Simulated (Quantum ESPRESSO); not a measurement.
## Relaxation of cell and atoms, with input and output: BN (part 1 of 3)

System: BN (P6₃/mmc, 4 atoms in the cell).
Method: Kohn-Sham DFT of a periodic cell, rev-vdW-DF2, PseudoDojo 0.4.1 SR PBE standard, no spin polarisation (Quantum ESPRESSO 7.5).

The structure derives from an entry of the Crystallography Open Database.

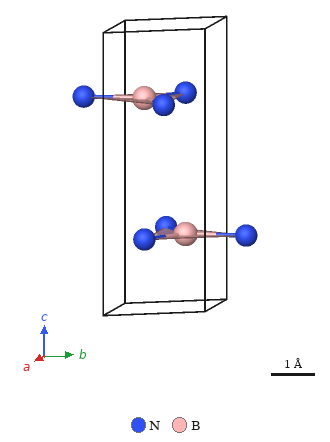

The input geometry (polyhedral view of the cell of the calculation, seen slightly off an axis; polyhedra are completed across the faces of the cell).

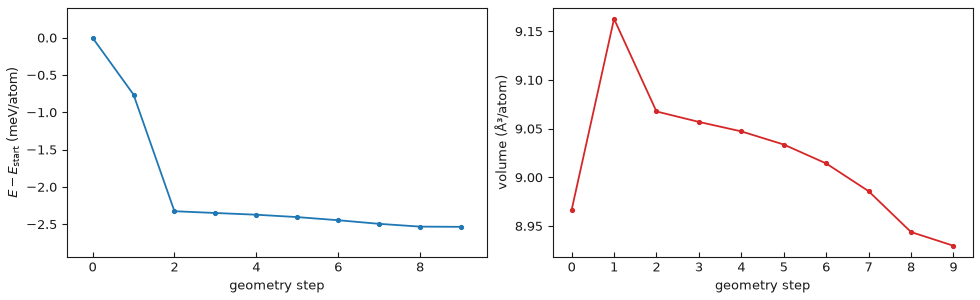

Progress of the relaxation, step by step (steps are counted from 0).

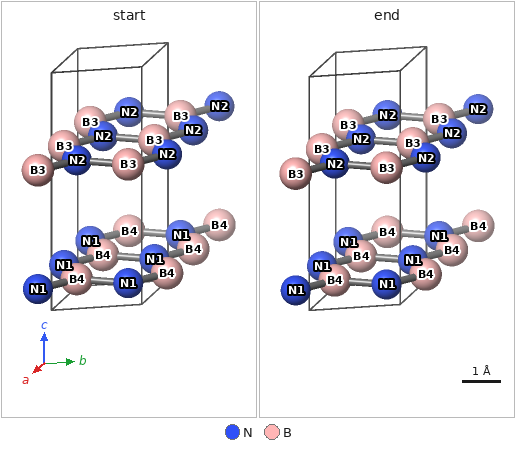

Before (left) and after (right) the relaxation, at one scale (ball-and-stick view of the cell of the calculation, repeated 3 × 2 × 1, seen slightly off an axis). No atom moves by more than 0.005 Å relative to the cell. Cell: a = b 2.498 → 2.514 Å (+0.6 %), c 6.636 → 6.528 Å (−1.6 %). Volume −0.4 %. Among the contacts that change: N1–B4 1.442 → 1.451 Å. The space group stays P6_3/mmc (No. 194). Over 9 geometry steps the energy falls by 2.5 meV per atom. All forces vanish by symmetry, so only the cell relaxes. (Atoms are counted from 1 in the order of the input.)

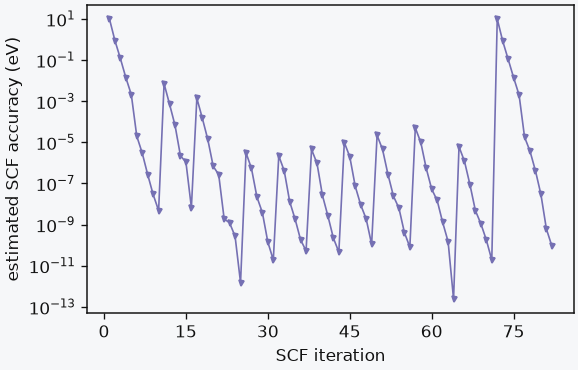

Convergence of the self-consistent field: estimated SCF accuracy against the iteration. The field takes 82 iterations in all.

These pictures come from the run below.

## Input
```
&CONTROL
  calculation = 'vc-relax'
  prefix = 'pwscf'
  outdir = './tmp'
  pseudo_dir = './pseudo'
  tprnfor = .true.
  tstress = .true.
  disk_io = 'low'
  nstep = 40
  forc_conv_thr = 0.0004
  etot_conv_thr = 1d-05
/
&SYSTEM
  ibrav = 0
  nat = 4
  ntyp = 2
  ecutwfc = 84
  nbnd = 14
  input_dft = 'vdw-df2-b86r'
  occupations = 'smearing'
  smearing = 'fd'
  degauss = 0.00367493
/
&ELECTRONS
  conv_thr = 8d-10
  electron_maxstep = 120
  mixing_beta = 0.5
/
&IONS
  ion_dynamics = 'bfgs'
/
&CELL
  cell_dynamics = 'bfgs'
  press = 0
  press_conv_thr = 0.3
/
ATOMIC_SPECIES
N     14.0070 N.upf
B     10.8100 B.upf
CELL_PARAMETERS angstrom
   2.4982400000    0.0000000000    0.0000000000
  -1.2491200000    2.1635393048    0.0000000000
   0.0000000000    0.0000000000    6.6357000000
ATOMIC_POSITIONS crystal
N      0.6666666667    0.3333333333    0.2500000000
N      0.3333333333    0.6666666667    0.7500000000
B      0.6666666667    0.3333333333    0.7500000000
B      0.3333333333    0.6666666667    0.2500000000
K_POINTS automatic
12 12 4 0 0 0
```

Launch command:
```bash
OMP_NUM_THREADS=1 pw.x -in pw.in > pw.out
```

## Output
```
This program is part of the open-source Quantum ESPRESSO suite
     for quantum simulation of materials; please cite
         "P. Giannozzi et al., J. Phys.:Condens. Matter 21 395502 (2009);
         "P. Giannozzi et al., J. Phys.:Condens. Matter 29 465901 (2017);
         "P. Giannozzi et al., J. Chem. Phys. 152 154105 (2020);
          URL
     in publications or presentations arising from this work. More details at

     IMPORTANT: XC functional enforced from input :
     Exchange-correlation= VDW-DF2-B86R
                           (   1   4  26   0   2   0   0)
     Any further DFT definition will be discarded
     Please, verify this is what you really want

     Message from routine setup:
     using ibrav=0 with symmetry is DISCOURAGED, use correct ibrav instead

     G-vector sticks info
     --------------------
     sticks:   dense  smooth     PW     G-vecs:    dense   smooth      PW
     Sum         511     511    163                25183    25183    4199

     Using Slab Decomposition

     bravais-lattice index     =            0
     lattice parameter (alat)  =       4.7210  a.u.
     unit-cell volume          =     242.0373 (a.u.)^3
     number of atoms/cell      =            4
     number of atomic types    =            2
     number of electrons       =        16.00
     number of Kohn-Sham states=           14
     kinetic-energy cutoff     =      84.0000  Ry
     charge density cutoff     =     336.0000  Ry
     scf convergence threshold =      8.0E-10
     mixing beta               =       0.5000
     number of iterations used =            8  plain     mixing
     energy convergence thresh.=      1.0E-05
     force convergence thresh. =      4.0E-04
     press convergence thresh. =      3.0E-01
     Exchange-correlation= VDW-DF2-B86R
                           (   1   4  26   0   2   0   0)
     nstep                     =           40

     celldm(1)=   4.720989  celldm(2)=   0.000000  celldm(3)=   0.000000
     celldm(4)=   0.000000  celldm(5)=   0.000000  celldm(6)=   0.000000

     crystal axes: (cart. coord. in units of alat)
               a(1) = (   1.000000   0.000000   0.000000 )
               a(2) = (  -0.500000   0.866025   0.000000 )
               a(3) = (   0.000000   0.000000   2.656150 )

     reciprocal axes: (cart. coord. in units 2 pi/alat)
               b(1) = (  1.000000  0.577350 -0.000000 )
               b(2) = (  0.000000  1.154701  0.000000 )
               b(3) = (  0.000000 -0.000000  0.376485 )

     PseudoPot. # 1 for N  read from file:
     N.upf
     Pseudo is Norm-conserving + core correction, Zval =  5.0
     Generated using ONCVPSP code by D. R. Hamann
     Using radial grid of 1058 points,  4 beta functions with:
                l(1) =   0
                l(2) =   0
                l(3) =   1
                l(4) =   1

     PseudoPot. # 2 for B  read from file:
     B.upf
     Pseudo is Norm-conserving + core correction, Zval =  3.0
     Generated using ONCVPSP code by D. R. Hamann
     Using radial grid of 1534 points,  4 beta functions with:
                l(1) =   0
                l(2) =   0
                l(3) =   1
                l(4) =   1

     atomic species   valence    mass     pseudopotential
     N                 5.00    14.00700     N ( 1.00)
     B                 3.00    10.81000     B ( 1.00)

     24 Sym. Ops., with inversion, found (12 have fractional translation)

   Cartesian axes

     site n.     atom                  positions (alat units)
         1        N      tau(   1) = (   0.5000000   0.2886751   0.6640375  )
         2        N      tau(   2) = (  -0.0000000   0.5773503   1.9921124  )
         3        B      tau(   3) = (   0.5000000   0.2886751   1.9921124  )
         4        B      tau(   4) = (  -0.0000000   0.5773503   0.6640375  )

     number of k points=    57  Fermi-Dirac smearing, width (Ry)=  0.0037
                       cart. coord. in units 2pi/alat
        k(    1) = (   0.0000000   0.0000000   0.0000000), wk =   0.0034722
        k(    2) = (   0.0000000   0.0000000   0.0941212), wk =   0.0069444
        k(    3) = (   0.0000000   0.0000000  -0.1882424), wk =   0.0034722
        k(    4) = (   0.0000000   0.0962250   0.0000000), wk =   0.0208333
        k(    5) = (   0.0000000   0.0962250   0.0941212), wk =   0.0416667
        k(    6) = (   0.0000000   0.0962250  -0.1882424), wk =   0.0208333
        k(    7) = (   0.0000000   0.1924501   0.0000000), wk =   0.0208333
        k(    8) = (   0.0000000   0.1924501   0.0941212), wk =   0.0416667
        k(    9) = (   0.0000000   0.1924501  -0.1882424), wk =   0.0208333
        k(   10) = (   0.0000000   0.2886751   0.0000000), wk =   0.0208333
        k(   11) = (   0.0000000   0.2886751   0.0941212), wk =   0.0416667
        k(   12) = (   0.0000000   0.2886751  -0.1882424), wk =   0.0208333
        k(   13) = (   0.0000000   0.3849002   0.0000000), wk =   0.0208333
        k(   14) = (   0.0000000   0.3849002   0.0941212), wk =   0.0416667
        k(   15) = (   0.0000000   0.3849002  -0.1882424), wk =   0.0208333
        k(   16) = (   0.0000000   0.4811252   0.0000000), wk =   0.0208333
        k(   17) = (   0.0000000   0.4811252   0.0941212), wk =   0.0416667
        k(   18) = (   0.0000000   0.4811252  -0.1882424), wk =   0.0208333
        k(   19) = (   0.0000000  -0.5773503   0.0000000), wk =   0.0104167
        k(   20) = (   0.0000000  -0.5773503   0.0941212), wk =   0.0208333
        k(   21) = (   0.0000000  -0.5773503  -0.1882424), wk =   0.0104167
        k(   22) = (   0.0833333   0.1443376   0.0000000), wk =   0.0208333
        k(   23) = (   0.0833333   0.1443376   0.0941212), wk =   0.0416667
        k(   24) = (   0.0833333   0.1443376  -0.1882424), wk =   0.0208333
        k(   25) = (   0.0833333   0.2405626   0.0000000), wk =   0.0416667
        k(   26) = (   0.0833333   0.2405626   0.0941212), wk =   0.0833333
        k(   27) = (   0.0833333   0.2405626  -0.1882424), wk =   0.0416667
        k(   28) = (   0.0833333   0.3367877   0.0000000), wk =   0.0416667
        k(   29) = (   0.0833333   0.3367877   0.0941212), wk =   0.0833333
        k(   30) = (   0.0833333   0.3367877  -0.1882424), wk =   0.0416667
        k(   31) = (   0.0833333   0.4330127   0.0000000), wk =   0.0416667
        k(   32) = (   0.0833333   0.4330127   0.0941212), wk =   0.0833333
        k(   33) = (   0.0833333   0.4330127  -0.1882424), wk =   0.0416667
        k(   34) = (   0.0833333   0.5292377   0.0000000), wk =   0.0416667
        k(   35) = (   0.0833333   0.5292377   0.0941212), wk =   0.0833333
        k(   36) = (   0.0833333   0.5292377  -0.1882424), wk =   0.0416667
        k(   37) = (   0.1666667   0.2886751   0.0000000), wk =   0.0208333
        k(   38) = (   0.1666667   0.2886751   0.0941212), wk =   0.0416667
        k(   39) = (   0.1666667   0.2886751  -0.1882424), wk =   0.0208333
        k(   40) = (   0.1666667   0.3849002   0.0000000), wk =   0.0416667
        k(   41) = (   0.1666667   0.3849002   0.0941212), wk =   0.0833333
        k(   42) = (   0.1666667   0.3849002  -0.1882424), wk =   0.0416667
        k(   43) = (   0.1666667   0.4811252   0.0000000), wk =   0.0416667
        k(   44) = (   0.1666667   0.4811252   0.0941212), wk =   0.0833333
        k(   45) = (   0.1666667   0.4811252  -0.1882424), wk =   0.0416667
        k(   46) = (   0.1666667   0.5773503   0.0000000), wk =   0.0208333
        k(   47) = (   0.1666667   0.5773503   0.0941212), wk =   0.0416667
        k(   48) = (   0.1666667   0.5773503  -0.1882424), wk =   0.0208333
        k(   49) = (   0.2500000   0.4330127   0.0000000), wk =   0.0208333
        k(   50) = (   0.2500000   0.4330127   0.0941212), wk =   0.0416667
        k(   51) = (   0.2500000   0.4330127  -0.1882424), wk =   0.0208333
        k(   52) = (   0.2500000   0.5292377   0.0000000), wk =   0.0416667
        k(   53) = (   0.2500000   0.5292377   0.0941212), wk =   0.0833333
        k(   54) = (   0.2500000   0.5292377  -0.1882424), wk =   0.0416667
        k(   55) = (   0.3333333   0.5773503   0.0000000), wk =   0.0069444
        k(   56) = (   0.3333333   0.5773503   0.0941212), wk =   0.0138889
        k(   57) = (   0.3333333   0.5773503  -0.1882424), wk =   0.0069444

     Dense  grid:    25183 G-vectors     FFT dimensions: (  27,  27,  80)

     Initial potential from superposition of free atoms

     starting charge      15.9995, renormalised to      16.0000

     %%%%%%%%%%%%%%%%%%%%%%%%%%%%%%%%%%%%%%%%%%%%%%%%%%%%%%%%%%%%%%%%%%%%%%%%
     %                                                                      %
     % You are using vdW-DF, which was implemented by the Thonhauser group. %
     % Please cite the following two papers that made this development      %
     % possible and the two reviews that describe the various versions:     %
     %                                                                      %
     %   T. Thonhauser et al., PRL 115, 136402 (2015).                      %
     %   T. Thonhauser et al., PRB 76, 125112 (2007).                       %
     %   K. Berland et al., Rep. Prog. Phys. 78, 066501 (2015).             %
     %   D.C. Langreth et al., J. Phys.: Condens. Matter 21, 084203 (2009). %
     %                                                                      %
     % If you are calculating stress with vdW-DF, please also cite:         %
     %                                                                      %
     %   R. Sabatini et al., J. Phys.: Condens. Matter 24, 424209 (2012).   %
     %                                                                      %
     %%%%%%%%%%%%%%%%%%%%%%%%%%%%%%%%%%%%%%%%%%%%%%%%%%%%%%%%%%%%%%%%%%%%%%%%

     %%%%%%%%%%%%%%%%%%%%%%%%%%%%%%%%%%%%%%%%%%%%%%%%%%%%%%%%%%%%%%%%%%%%%%%%
     %                                                                      %
     %  vdW-DF NEWS:                                                        %
     %                                                                      %
     %  * vdW-DF3 is now available. DOI: 10.1021/acs.jctc.0c00471           %
     %    use with input_dft = 'vdW-DF3-opt1' or 'vdW-DF3-opt2'             %
     %                                                                      %
     %  * Unscreened and range-separated hybrid vdW-DF-cx functionals       %
     %    DOI: 10.1063/1.4986522 and 10.1088/1361-648X/ac2ad2               %
     %    use with input_dft = 'vdW-DF-cx0'    and 'vdW-DF-ahcx'            %
     %  * Unscreened and range-separated hybrid vdW-DF2-b86r functionals    %
     %    DOI: 10.1063/1.4986522 and DOI: 10.1103/PhysRevX.12.041003        %
     %    use with input_dft = 'vdW-DF2-br0' and 'vdW-DF2-ahbr'             %
     %                                                                      %
     %%%%%%%%%%%%%%%%%%%%%%%%%%%%%%%%%%%%%%%%%%%%%%%%%%%%%%%%%%%%%%%%%%%%%%%%

     Starting wfcs are   16 randomized atomic wfcs

     Self-consistent Calculation

     iteration #  1     ecut=    84.00 Ry     beta= 0.50
     Davidson diagonalization with overlap
     ethr =  1.00E-02,  avg # of iterations =  5.9

     total energy              =     -53.54960279 Ry
     estimated scf accuracy    <       0.75994973 Ry

     iteration #  2     ecut=    84.00 Ry     beta= 0.50
     Davidson diagonalization with overlap
     ethr =  4.75E-03,  avg # of iterations =  2.1

     total energy              =     -53.70650830 Ry
     estimated scf accuracy    <       0.06573161 Ry

     iteration #  3     ecut=    84.00 Ry     beta= 0.50
     Davidson diagonalization with overlap
     ethr =  4.11E-04,  avg # of iterations =  2.9

     total energy              =     -53.71159975 Ry
     estimated scf accuracy    <       0.00911857 Ry

     iteration #  4     ecut=    84.00 Ry     beta= 0.50
     Davidson diagonalization with overlap
     ethr =  5.70E-05,  avg # of iterations =  4.2

     total energy              =     -53.71263560 Ry
     estimated scf accuracy    <       0.00106094 Ry

     iteration #  5     ecut=    84.00 Ry     beta= 0.50
     Davidson diagonalization with overlap
     c_bands:  1 eigenvalues not converged
     ethr =  6.63E-06,  avg # of iterations =  4.7

     total energy              =     -53.71288745 Ry
     estimated scf accuracy    <       0.00015341 Ry

     iteration #  6     ecut=    84.00 Ry     beta= 0.50
     Davidson diagonalization with overlap
     ethr =  9.59E-07,  avg # of iterations =  2.2

     total energy              =     -53.71290979 Ry
     estimated scf accuracy    <       0.00000150 Ry
```

The rev-vdW-DF2 cell relaxation behind this (4 atoms in its input) took 6.6 min of wall time on one thread of Arm Neoverse V1. The host was shared with other jobs, which can slow a run.
